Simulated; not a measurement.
**CaMg: a line through a two-coordinate scan**

One line of a two-coordinate grid on CaMg (Pm-3m, No. 221; 2 atoms in the cell): equal normal strain along x, y and z is varied, at amplitude of mode 4 (206 cm⁻¹) = −0.140 Å.

Method: DFT PBEsol, scalar-relativistic, plane waves, PAW.

### 1 The system as given

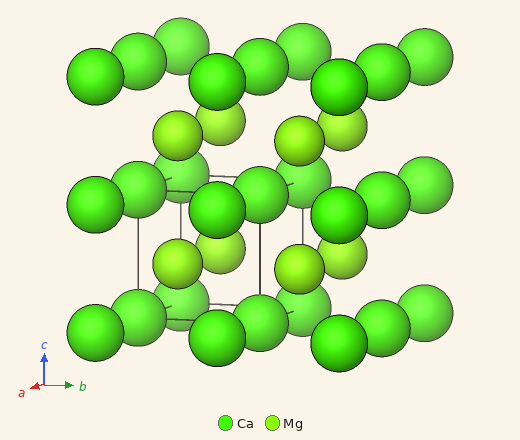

The starting structure, seen slightly off an axis (calcium green, magnesium green). 2×2×2 cells are drawn. Atoms on the faces are drawn again on the opposite ones.

As a file:

```
Ca Mg
1.0
     3.92377    0.00000    0.00000
     0.00000    3.92377    0.00000
     0.00000    0.00000    3.92377
Ca Mg
1 1
Direct
  0.00000 0.00000 0.00000
  0.50000 0.50000 0.50000
```

It goes back to a database entry, which need not be the stable form.

It is the result of an earlier relaxation at this level (volume 30.21 Å³/atom; gap on the mesh: none (metal)).

### 2 Plan of the line

The energy is mapped over a normal mode and a strain (zone-centre modes of the cell shown) (x along [1 0 0], y along [0 1 0], z along [0 0 1] of the conventional cell).

First coordinate, amplitude of mode 4 (206 cm⁻¹), largest displacement in the unstrained cell: 11 values from −0.140 Å. Second coordinate, equal normal strain along x, y and z: 7 values from −2.50 %.

Nothing else is relaxed (the pattern is fixed in fractional coordinates). Energies count from the relaxed high-symmetry cell. Points are written as (first, second).

The modes come from a phonon run on the reference cell, made beforehand.

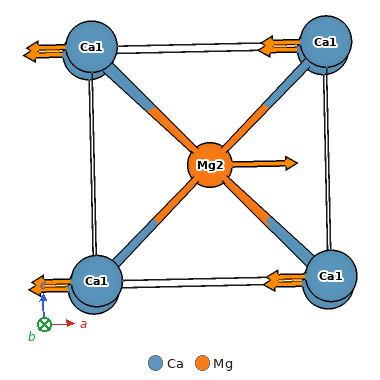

The reference structure; orange arrows give the pattern of the mode.

Displacement patterns for an amplitude of 1 (Å):

| atom | x1 | y1 | z1 |
| --- | --- | --- | --- |
| Ca1 | -0.606 | 0.000 | 0.000 |
| Mg2 | 1.000 | 0.000 | 0.000 |

### 3 Point (−0.140 Å, −2.50 %)

File input.yaml:

```yaml
crystal:
  lattice:
    - [3.8256756689, 0.0, 0.0]
    - [0.0, 3.8256756689, 0.0]
    - [0.0, 0.0, 3.8256756689]
  atoms:
    - { symbol: Ca, position: [0.0216378491, 0.0, 0.0] }
    - { symbol: Mg, position: [0.4643200282, 0.5, 0.5] }
basis:
  ecutwfc: 520.0
kpoints:
  mp_grid: { grid: [12, 12, 12] }
hamiltonian:
  xc: pbesol
scf:
  occupations: { method: gaussian, width: 0.15 }
output:
  forces: true
  stress: true
  eigenvalues: true
```

On the command line:

```
> dft run input.yaml --threads 1 --pin off --max-ram 2048MiB --backend cpu --events-out ev --progress --plain --runs-dir out
```

Output (excerpt; [...] marks lines left out):

```text
Warning: RAYON_NUM_THREADS=1 ignored (pool sized by the plan → 1); use --threads N
[...]
Pseudopotentials: kind: paw
Pseudopotential: Ca, paw, valence charge 10, recommended cutoff 420 eV (normal), Ca.paw
Pseudopotential: Mg, paw, valence charge 10, recommended cutoff 420 eV (normal), Mg.paw
Functional definition: PBEsol
[...]
Crystal: 2 atoms, lattice volume = 55.992 Å³
Basis set: ecut = 520 eV, 1503 PW (Γ), exchange–correlation on 60×60×60 points (8 copies of the dense FFT grid, shifted against one another)
Bands: 14, of which v1, the nominal top of the filled ones, is band 10 counted from 1 (9 counted from 0)
Symmetry: 8 space group operations
Space group: P4mm (ITA 99), of the structure as read, at distance tolerance 3.8e-5 Å
k-points: 196 of 1728 (time reversal used)
[...]
SCF iter   1: F=—  HF=-3705.873827 eV  |F-HF|=—  |Δ(HF+E_count)|=         —  Δρ=2.16e-3  dr2=2.35e-3  ethr=1.77e-3  ⟨swp⟩=5.7  Hψ=16444  notcnv=0
[...]
SCF iter   6: F=-3705.872636 eV  HF=-3705.872636 eV  |F-HF|=4.40e-9  |Δ(HF+E_count)|=  7.88e-10  Δρ=4.27e-6  dr2=9.35e-9  ethr=2.87e-10  ⟨swp⟩=3.1  Hψ=11092  notcnv=0
[...]
SCF converged after 6 iterations
Free energy (F): -3705.872636 eV
[...]
E sigma→0 (E₀):  -3705.863305 eV
Entropy (-TS):   -0.018661 eV (-9.330 meV/atom)
Fermi energy:    6.055083 eV
[...]
--- Forces (eV/Å), atoms counted from 1 ---
  atom   1  Ca    -0.62309194    -0.00000000     0.00000000
  atom   2  Mg     0.62312577     0.00000000     0.00000000
[...]
--- Stress (GPa, compression-positive) ---
        2.283041      -0.000000       0.000000
       -0.000000       2.951882       0.000000
        0.000000       0.000000       2.951882
  P = ⅓ Tr σ = 2.7289 GPa (27.289 kbar)
--- Band table (eV; the first three rows and the last of 196) ---
  k-point 0: bands = ["-69.2509", "-36.1941", "-36.1941", "-36.1926", "-34.9863", "-16.0540", "-16.0540", "-16.0537", "0.6674", "6.9982", "7.0009", "10.1090", "10.1090", "10.1626"]
[...]
```

Wall time 17 s (1 thread of Arm Neoverse V1, shared host); peak memory 0.49 GiB.

That is 100 meV from the zero.

### 4 Point (−0.140 Å, −1.67 %)

Changes to input.yaml since step 3:

```diff
@@ -2,5 +2,5 @@
   lattice:
-    - [3.8256756689, 0.0, 0.0]
-    - [0.0, 3.8256756689, 0.0]
-    - [0.0, 0.0, 3.8256756689]
+    - [3.8582429592, 0.0, 0.0]
+    - [0.0, 3.8582429592, 0.0]
+    - [0.0, 0.0, 3.8582429592]
   atoms:
```

On the command line:

```
> dft run input.yaml --threads 1 --pin off --max-ram 2048MiB --backend cpu --events-out ev --progress --plain --runs-dir out
```

Output (excerpt; [...] marks lines left out):

```text
Warning: RAYON_NUM_THREADS=1 ignored (pool sized by the plan → 1); use --threads N
[...]
[... 4 set-up lines as earlier in the session ...]
[...]
Crystal: 2 atoms, lattice volume = 57.434 Å³
Basis set: ecut = 520 eV, 1551 PW (Γ), exchange–correlation on 60×60×60 points (8 copies of the dense FFT grid, shifted against one another)
Bands: 14, of which v1, the nominal top of the filled ones, is band 10 counted from 1 (9 counted from 0)
[... 1 set-up line as earlier in the session ...]
Space group: P4mm (ITA 99), of the structure as read, at distance tolerance 3.9e-5 Å
k-points: 196 of 1728 (time reversal used)
[...]
SCF iter   1: F=—  HF=-3705.894352 eV  |F-HF|=—  |Δ(HF+E_count)|=         —  Δρ=2.07e-3  dr2=2.21e-3  ethr=1.77e-3  ⟨swp⟩=5.7  Hψ=16489  notcnv=0
[...]
SCF iter   6: F=-3705.893242 eV  HF=-3705.893242 eV  |F-HF|=5.64e-9  |Δ(HF+E_count)|=   2.03e-8  Δρ=4.16e-6  dr2=9.70e-9  ethr=2.90e-10  ⟨swp⟩=3.1  Hψ=11145  notcnv=0
[...]
SCF converged after 6 iterations
Free energy (F): -3705.893242 eV
[...]
E sigma→0 (E₀):  -3705.883957 eV
Entropy (-TS):   -0.018570 eV (-9.285 meV/atom)
Fermi energy:    5.851678 eV
[...]
--- Forces (eV/Å), atoms counted from 1 ---
  atom   1  Ca    -0.58902117    -0.00000000     0.00000000
  atom   2  Mg     0.58905667     0.00000000     0.00000000
[...]
--- Stress (GPa, compression-positive) ---
        1.461334      -0.000000       0.000000
       -0.000000       2.067600       0.000000
        0.000000       0.000000       2.067600
  P = ⅓ Tr σ = 1.8655 GPa (18.655 kbar)
--- Band table (eV; the first three rows and the last of 196) ---
  k-point 0: bands = ["-69.4976", "-36.4405", "-36.4405", "-36.4391", "-35.2560", "-16.3220", "-16.3219", "-16.3219", "0.5271", "6.8125", "6.8137", "9.8289", "9.8289", "9.8879"]
[...]
```

Wall time 18 s (1 thread of Arm Neoverse V1, shared host); peak memory 0.49 GiB.

Energy on the map's scale: 79 meV.

### 5 The run at (−0.140 Å, −0.83 %)

Changes to input.yaml since step 4:

```diff
@@ -2,5 +2,5 @@
   lattice:
-    - [3.8582429592, 0.0, 0.0]
-    - [0.0, 3.8582429592, 0.0]
-    - [0.0, 0.0, 3.8582429592]
+    - [3.8912026265, 0.0, 0.0]
+    - [0.0, 3.8912026265, 0.0]
+    - [0.0, 0.0, 3.8912026265]
   atoms:
```

On the command line:

```
> dft run input.yaml --threads 1 --pin off --max-ram 2048MiB --backend cpu --events-out ev --progress --plain --runs-dir out
```

Output (excerpt; [...] marks lines left out):

```text
Warning: RAYON_NUM_THREADS=1 ignored (pool sized by the plan → 1); use --threads N
[...]
[... 4 set-up lines as earlier in the session ...]
[...]
Crystal: 2 atoms, lattice volume = 58.918 Å³
Basis set: ecut = 520 eV, 1575 PW (Γ), exchange–correlation on 60×60×60 points (8 copies of the dense FFT grid, shifted against one another)
Bands: 14, of which v1, the nominal top of the filled ones, is band 10 counted from 1 (9 counted from 0)
[... 2 set-up lines as earlier in the session ...]
k-points: 196 of 1728 (time reversal used)
[...]
SCF iter   1: F=—  HF=-3705.907821 eV  |F-HF|=—  |Δ(HF+E_count)|=         —  Δρ=1.99e-3  dr2=2.06e-3  ethr=1.77e-3  ⟨swp⟩=5.7  Hψ=16570  notcnv=0
[...]
SCF iter   6: F=-3705.906777 eV  HF=-3705.906777 eV  |F-HF|=5.95e-9  |Δ(HF+E_count)|=   2.68e-8  Δρ=3.93e-6  dr2=8.65e-9  ethr=2.60e-10  ⟨swp⟩=3.2  Hψ=11190  notcnv=0
[...]
SCF converged after 6 iterations
Free energy (F): -3705.906777 eV
[...]
E sigma→0 (E₀):  -3705.897503 eV
Entropy (-TS):   -0.018548 eV (-9.274 meV/atom)
Fermi energy:    5.652605 eV
[...]
--- Forces (eV/Å), atoms counted from 1 ---
  atom   1  Ca    -0.55575100    -0.00000000     0.00000000
  atom   2  Mg     0.55578124     0.00000000     0.00000000
[...]
--- Stress (GPa, compression-positive) ---
        0.706144      -0.000000       0.000000
       -0.000000       1.253810       0.000000
        0.000000       0.000000       1.253810
  P = ⅓ Tr σ = 1.0713 GPa (10.713 kbar)
--- Band table (eV; the first three rows and the last of 196) ---
  k-point 0: bands = ["-69.7408", "-36.6835", "-36.6835", "-36.6824", "-35.5227", "-16.5870", "-16.5866", "-16.5866", "0.3910", "6.6290", "6.6293", "9.5527", "9.5527", "9.6172"]
[...]
```

Wall time 18 s (1 thread of Arm Neoverse V1, shared host); peak memory 0.5 GiB.

On the map this point reads 66 meV.

### 6 Again, with ecutrho_ratio 4, xc_grid 3

Changes to input.yaml since step 5:

```diff
@@ -10,2 +10,4 @@
   ecutwfc: 520.0
+  ecutrho_ratio: 4
+  xc_grid: 3
 kpoints:
@@ -18,3 +20,3 @@
   forces: true
+  eigenvalues: true
   stress: true
-  eigenvalues: true
```

On the command line:

```
> dft run input.yaml --threads 1 --pin off --max-ram 2048MiB --backend cpu --events-out ev --progress --plain --runs-dir out
```

Output (excerpt; [...] marks lines left out):

```text
Warning: RAYON_NUM_THREADS=1 ignored (pool sized by the plan → 1); use --threads N
[...]
[... 4 set-up lines as earlier in the session ...]
[...]
Crystal: 2 atoms, lattice volume = 58.918 Å³
Basis set: ecut = 520 eV, 1575 PW (Γ), exchange–correlation on 90×90×90 points (27 copies of the dense FFT grid, shifted against one another)
Bands: 14, of which v1, the nominal top of the filled ones, is band 10 counted from 1 (9 counted from 0)
[... 2 set-up lines as earlier in the session ...]
k-points: 196 of 1728 (time reversal used)
[...]
SCF iter   1: F=—  HF=-3705.907790 eV  |F-HF|=—  |Δ(HF+E_count)|=         —  Δρ=1.99e-3  dr2=2.06e-3  ethr=1.77e-3  ⟨swp⟩=5.7  Hψ=16565  notcnv=0
[...]
SCF iter   6: F=-3705.906777 eV  HF=-3705.906777 eV  |F-HF|=5.94e-9  |Δ(HF+E_count)|=   2.67e-8  Δρ=3.94e-6  dr2=8.67e-9  ethr=2.60e-10  ⟨swp⟩=3.2  Hψ=11202  notcnv=0
[...]
SCF converged after 6 iterations
Free energy (F): -3705.906777 eV
[...]
E sigma→0 (E₀):  -3705.897503 eV
Entropy (-TS):   -0.018548 eV (-9.274 meV/atom)
Fermi energy:    5.652605 eV
[...]
--- Forces (eV/Å), atoms counted from 1 ---
  atom   1  Ca    -0.55575120    -0.00000000     0.00000000
  atom   2  Mg     0.55578124     0.00000000     0.00000000
[...]
--- Stress (GPa, compression-positive) ---
        0.706149      -0.000000       0.000000
       -0.000000       1.253815       0.000000
        0.000000       0.000000       1.253815
  P = ⅓ Tr σ = 1.0713 GPa (10.713 kbar)
--- Band table (eV; the first three rows and the last of 196) ---
  k-point 0: bands = ["-69.7408", "-36.6835", "-36.6835", "-36.6824", "-35.5227", "-16.5870", "-16.5866", "-16.5866", "0.3910", "6.6290", "6.6293", "9.5527", "9.5527", "9.6172"]
[...]
```

Run time: 18 s. Hardware: 1 thread of Arm Neoverse V1, shared host; peak memory 0.52 GiB.

| run | ending | energy change | pressure (GPa) | gap (eV) | force (eV/Å) | cycles | time |
| --- | --- | --- | --- | --- | --- | --- | --- |
| step 5 | converged | 0 | 1.1 | 0.00 | 0.56 | 6 | 18 s |
| variant | converged | 0.0 meV/atom | 1.1 | 0.00 | 0.56 | 6 | 18 s |

Changing the numerical grids leaves the energy as it was (0.0 meV/atom).

### 7 The run at (−0.140 Å, 0.83 %)

Changes to input.yaml since step 5:

```diff
@@ -2,5 +2,5 @@
   lattice:
-    - [3.8912026265, 0.0, 0.0]
-    - [0.0, 3.8912026265, 0.0]
-    - [0.0, 0.0, 3.8912026265]
+    - [3.9563372071, 0.0, 0.0]
+    - [0.0, 3.9563372071, 0.0]
+    - [0.0, 0.0, 3.9563372071]
   atoms:
```

On the command line:

```
> dft run input.yaml --threads 1 --pin off --max-ram 2048MiB --backend cpu --events-out ev --progress --plain --runs-dir out
```

Output (excerpt; [...] marks lines left out):

```text
Warning: RAYON_NUM_THREADS=1 ignored (pool sized by the plan → 1); use --threads N
[...]
[... 4 set-up lines as earlier in the session ...]
[...]
Crystal: 2 atoms, lattice volume = 61.927 Å³
Basis set: ecut = 520 eV, 1743 PW (Γ), exchange–correlation on 60×60×60 points (8 copies of the dense FFT grid, shifted against one another)
Bands: 14, of which v1, the nominal top of the filled ones, is band 10 counted from 1 (9 counted from 0)
[... 1 set-up line as earlier in the session ...]
Space group: P4mm (ITA 99), of the structure as read, at distance tolerance 4.0e-5 Å
k-points: 196 of 1728 (time reversal used)
[...]
SCF iter   1: F=—  HF=-3705.914534 eV  |F-HF|=—  |Δ(HF+E_count)|=         —  Δρ=1.87e-3  dr2=1.86e-3  ethr=1.77e-3  ⟨swp⟩=5.7  Hψ=16599  notcnv=0
[...]
SCF iter   6: F=-3705.913665 eV  HF=-3705.913665 eV  |F-HF|=2.03e-9  |Δ(HF+E_count)|=   2.39e-8  Δρ=4.04e-6  dr2=1.10e-8  ethr=5.00e-10  ⟨swp⟩=5.1  Hψ=13101  notcnv=0
[...]
SCF converged after 6 iterations
Free energy (F): -3705.913665 eV
[...]
E sigma→0 (E₀):  -3705.904307 eV
Entropy (-TS):   -0.018715 eV (-9.358 meV/atom)
Fermi energy:    5.278216 eV
[...]
--- Forces (eV/Å), atoms counted from 1 ---
  atom   1  Ca    -0.49348566    -0.00000000     0.00000000
  atom   2  Mg     0.49351205     0.00000000     0.00000000
[...]
--- Stress (GPa, compression-positive) ---
       -0.581834      -0.000000       0.000000
       -0.000000      -0.137148       0.000000
        0.000000       0.000000      -0.137148
  P = ⅓ Tr σ = -0.2854 GPa (-2.854 kbar)
--- Band table (eV; the first three rows and the last of 196) ---
  k-point 0: bands = ["-70.2037", "-37.1460", "-37.1460", "-37.1452", "-36.0315", "-17.0921", "-17.0912", "-17.0912", "0.1381", "6.2779", "6.2808", "9.0281", "9.0281", "9.1027"]
[...]
```

Run time: 19 s. Hardware: 1 thread of Arm Neoverse V1, shared host; peak memory 0.51 GiB.

Energy on the map's scale: 59 meV.

### 8 Grid point (−0.140 Å, 1.67 %)

Changes to input.yaml since step 7:

```diff
@@ -2,5 +2,5 @@
   lattice:
-    - [3.9563372071, 0.0, 0.0]
-    - [0.0, 3.9563372071, 0.0]
-    - [0.0, 0.0, 3.9563372071]
+    - [3.9892968744, 0.0, 0.0]
+    - [0.0, 3.9892968744, 0.0]
+    - [0.0, 0.0, 3.9892968744]
   atoms:
```

On the command line:

```
> dft run input.yaml --threads 1 --pin off --max-ram 2048MiB --backend cpu --events-out ev --progress --plain --runs-dir out
```

Output (excerpt; [...] marks lines left out):

```text
Warning: RAYON_NUM_THREADS=1 ignored (pool sized by the plan → 1); use --threads N
[...]
[... 4 set-up lines as earlier in the session ...]
[...]
Crystal: 2 atoms, lattice volume = 63.488 Å³
Basis set: ecut = 520 eV, 1743 PW (Γ), exchange–correlation on 60×60×60 points (8 copies of the dense FFT grid, shifted against one another)
Bands: 14, of which v1, the nominal top of the filled ones, is band 10 counted from 1 (9 counted from 0)
[... 2 set-up lines as earlier in the session ...]
k-points: 196 of 1728 (time reversal used)
[...]
SCF iter   1: F=—  HF=-3705.908794 eV  |F-HF|=—  |Δ(HF+E_count)|=         —  Δρ=1.82e-3  dr2=1.77e-3  ethr=1.77e-3  ⟨swp⟩=5.7  Hψ=16620  notcnv=0
[...]
SCF iter   6: F=-3705.907958 eV  HF=-3705.907958 eV  |F-HF|=3.62e-8  |Δ(HF+E_count)|=   1.98e-7  Δρ=1.01e-5  dr2=6.53e-8  ethr=5.00e-10  ⟨swp⟩=3.6  Hψ=12402  notcnv=0
[...]
SCF converged after 6 iterations
Free energy (F): -3705.907958 eV
[...]
E sigma→0 (E₀):  -3705.898511 eV
Entropy (-TS):   -0.018894 eV (-9.447 meV/atom)
Fermi energy:    5.097880 eV
[...]
--- Forces (eV/Å), atoms counted from 1 ---
  atom   1  Ca    -0.46366949    -0.00000000     0.00000000
  atom   2  Mg     0.46371220     0.00000000     0.00000000
[...]
--- Stress (GPa, compression-positive) ---
       -1.140163      -0.000000       0.000000
       -0.000000      -0.741663       0.000000
        0.000000       0.000000      -0.741663
  P = ⅓ Tr σ = -0.8745 GPa (-8.745 kbar)
--- Band table (eV; the first three rows and the last of 196) ---
  k-point 0: bands = ["-70.4283", "-37.3703", "-37.3703", "-37.3696", "-36.2801", "-17.3389", "-17.3377", "-17.3377", "0.0178", "6.1068", "6.1110", "8.7729", "8.7729", "8.8522"]
[...]
```

It took 18 s on 1 thread of Arm Neoverse V1, shared host; peak memory 0.52 GiB.

That is 65 meV from the zero.

### 9 Results

```
equal normal strain along x, y and z (%)  step  energy (meV)  slope (meV per %)  pressure (GPa)  largest force on an atom (eV/Å)
                                   −2.50     3           100              −29.3            2.73                            0.623
                                   −1.67     4            79              −20.4            1.87                            0.589
                                   −0.83     5            66              −11.9            1.07                            0.556
                                    0.00     –            59               −4.1            0.36                            0.524
                                    0.83     7            59                3.3           −0.28                            0.494
                                    1.67     8            65               10.2           −0.87                            0.464
                                    2.50     –            76               16.6           −1.40                            0.435
```

Energies count from the relaxed high-symmetry cell. Rows without a step come from runs not printed here or follow by symmetry. Slopes come from the forces and the stress, not from differences of energies.

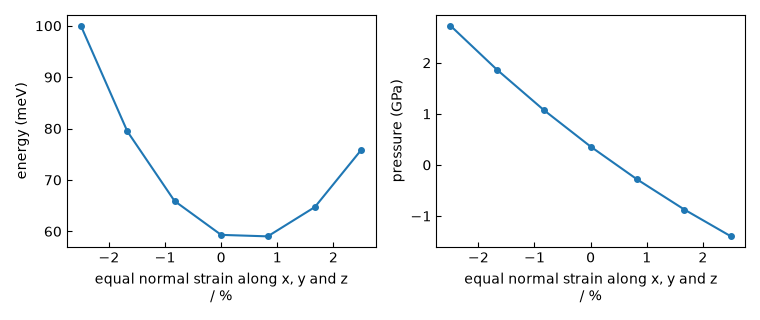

Energy and pressure along the line.

| run | outcome |
| --- | --- |
| step 6, run with ecutrho_ratio 4, xc_grid 3 (against step 5) | 0.0 meV/atom |

What this shows: The lowest point of the line is at 0.83 %, 59 meV from the zero. Energies and slopes round the minimum, fitted together, put the minimum at 0.451 %, with a curvature of about 8.8 meV per %². The highest point, at −2.50 %, lies 41 meV above the lowest. This is one cut through a surface in two coordinates; the map's lowest point lies off it. A rigid map gives upper bounds: relaxing the other coordinates can only lower a point.
